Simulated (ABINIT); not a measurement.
Related calculations, starting from CdS (Hawleyite).

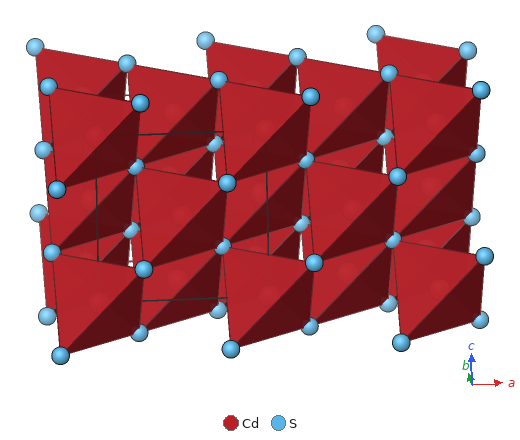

The structure (cadmium red, sulfur blue). 2×1×1 conventional cells are drawn. Some periodic images of atoms are drawn too.

It takes space group F-43m (No. 216, cubic). The conventional cell has a = 5.833 Å, b = 5.833 Å, c = 5.833 Å, α = 90.00°, β = 90.00°, γ = 90.00°. Nearest to Cd lie 4 S at 2.53 Å. Nearest to S lie 4 Cd at 2.53 Å. Farther neighbours and most contacts between anions are not listed.

```cif
data_structure
_symmetry_space_group_name_H-M 'P 1'
_symmetry_Int_Tables_number 1
_cell_length_a 4.1246
_cell_length_b 4.1246
_cell_length_c 4.1246
_cell_angle_alpha 60.000
_cell_angle_beta 60.000
_cell_angle_gamma 60.000
_cell_volume 49.62
loop_
_atom_site_label
_atom_site_type_symbol
_atom_site_fract_x
_atom_site_fract_y
_atom_site_fract_z
_atom_site_occupancy
Cd1 Cd 0.00000 0.00000 0.00000 1
S2 S 0.25000 0.25000 0.25000 1
```

The cell and positions come from the Crystallography Open Database and are kept as given unless a step says otherwise.

One G0W0 run on PBE (4×4×4 mesh, 285 bands, screening to 244.9 eV, Godby-Needs plasmon pole) corrected all points of the mesh. The rows give the lowest empty level at some of them and its correction, each set counted from its own valence top. Program: ABINIT 10.8.3.

| k point | PBE level (eV) | correction (eV) |
| --- | --- | --- |
| Γ | 1.145 | 1.006 |
| (0.250, 0.000, 0.000) | 2.78 | 1.071 |
| (0.500, 0.000, 0.000) | 3.014 | 1.167 |
| (0.500, 0.250, 0.000) | 4.216 | 1.128 |
| (-0.250, 0.250, 0.000) | 4.288 | 1.246 |
| (-0.250, 0.500, 0.250) | 5.424 | 1.397 |

Fit the values against the PBE level by a straight line and predict the withheld point, (0.500, 0.500, 0.000) (PBE level = 3.558). How good is the prediction?

Least squares: the means are x = 3.478 and y = 1.169 eV; Σ(x − x̄)(y − ȳ) = 0.924 and Σ(x − x̄)² = 11.14, so the slope is 0.08298.

correction: 0.880 +0.0830 x eV, with an r.m.s. residual of 0.056 eV. It predicts 1.176 eV; the run gave 0.884 eV, a miss of −0.292 eV, 57 % of the range of the series. The form is too simple for this series.

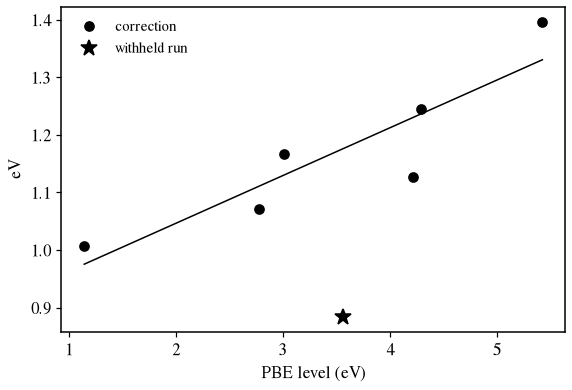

The fit and the withheld run.

A rigid shift has slope zero. Here the lowest empty band is stretched by 8.3 %, and over these points the correction spans 0.51 eV. The scatter about the line shows that the correction follows the character of each state, not its energy alone.

Limits: not at the basis limit; no spin-orbit coupling; coarse k mesh.

Measured cost of this study's runs, whether or not they are used above (ABINIT, PBE, CdS, 2 atoms, cutoff 47 Ha), all on 8 MPI ranks of Arm Neoverse V2, shared host:

| run | k-mesh | bands | screening cutoff | frequencies | wall time |
| --- | --- | --- | --- | --- | --- |
| SCF | 6×6×6 | – | – | – | 11 s |
| states at fixed density | 4×4×4 | 293 | – | – | 1.9 min |
| screening | 4×4×4 | 285 | 9 Ha | plasmon pole | 1.8 min |
| G0W0 self-energy | 4×4×4 | 285 | 9 Ha | plasmon pole | 12 min |

Each time is that of one step. Some steps read the files of earlier runs, which need not all be listed here.

[Paths, hosts, dates, memory and timing lines, banners, echoed tables and standing remarks are left out of the program output.]

[Logs are printed without paths, hosts, clocks, repeated set-up lines and the standing remarks that a program may print on its own settings, such as how far it seeks lower states.]

[Runs of the session that timed out or met a known fault of the program may be left out.]

[Hosts, paths, dates, database ids (printed as entryN), source tags and the programs' standing remarks are cut or masked in the printed files.]

[G0W0 gaps are taken among the corrected bands and points alone; a level outside them can change the order at an edge.]

[Where the unnamed code stands beside ABINIT at settings called matched, ABINIT's density can come from a denser mesh and the files from another edition; pairs whose starting gaps differed by over 0.03 eV were left out, so agreement reads better than it is.]
